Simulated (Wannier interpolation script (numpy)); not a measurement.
# How ZrRh turns charge current into spin current

ZrRh (space group Pm3̄m, No. 221); a = 3.255 Å. The sum runs over 76 × 76 × 76 k-points of a Wannier model, built from a PBE run with spin–orbit coupling in Quantum ESPRESSO on 4 × 4 × 4 points, with Fermi occupations at 300 K. Here σ^z_xy means spin along z carried along x by a field along y, in units of (ħ/e) S/cm; papers that use ħ/2e print twice the number. In this cubic crystal one number holds for every such set of perpendicular axes, up to the sign.

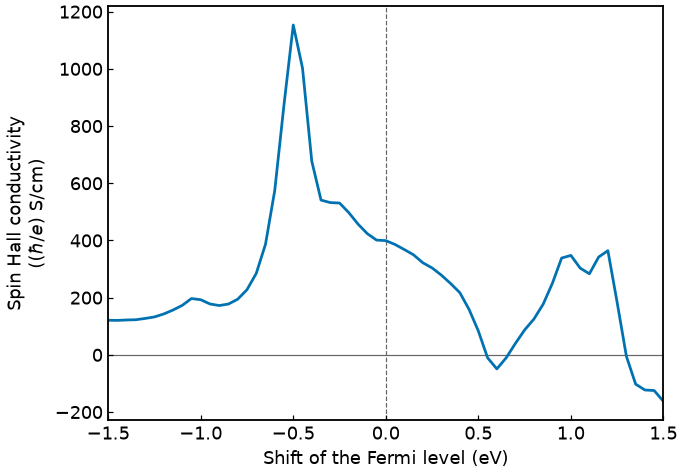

At the Fermi level the spin Hall conductivity is 399 (ħ/e) S/cm. Within 0.1 eV to either side it lies between 368 and 424 (ħ/e) S/cm. The sign changes at about +0.55, +0.65 and +1.30 eV. The curve lies farthest from zero at −0.50 eV, with 1150 (ħ/e) S/cm. The unnamed code, with its own potentials, gives 378 (ħ/e) S/cm for the same cell. Small kinks in the curve can come from the finite mesh. The horizontal axis shifts the Fermi level through fixed bands, a rough stand-in for doping or alloying. Impurity scattering (skew scattering, side jump) isn't included. Whether ZrRh has this structure at room temperature isn't tested here.

Unless a measurement is named, the values are calculated.

Measured cost of this study's runs, whether or not they are used above (PBE, spin-orbit, ZrRh, 2 atoms, cutoff 1020.4 eV), on shared hosts:

| program | run | k-mesh | hardware | wall time |
| --- | --- | --- | --- | --- |
| Quantum ESPRESSO's pw.x | SCF | 7×7×7 | 2 MPI ranks of Arm Neoverse V2 | 37 s |
| Quantum ESPRESSO's pw.x | states at fixed density | 4×4×4 | 2 MPI ranks of Arm Neoverse V2 | 2.7 min |
| Wannier interpolation script | sums over meshes up to 76×76×76 | 4×4×4 | 2 threads of Arm Neoverse V2 | 45 s |

Each time is that of one step. Some steps read the files of earlier runs, which need not all be listed here.
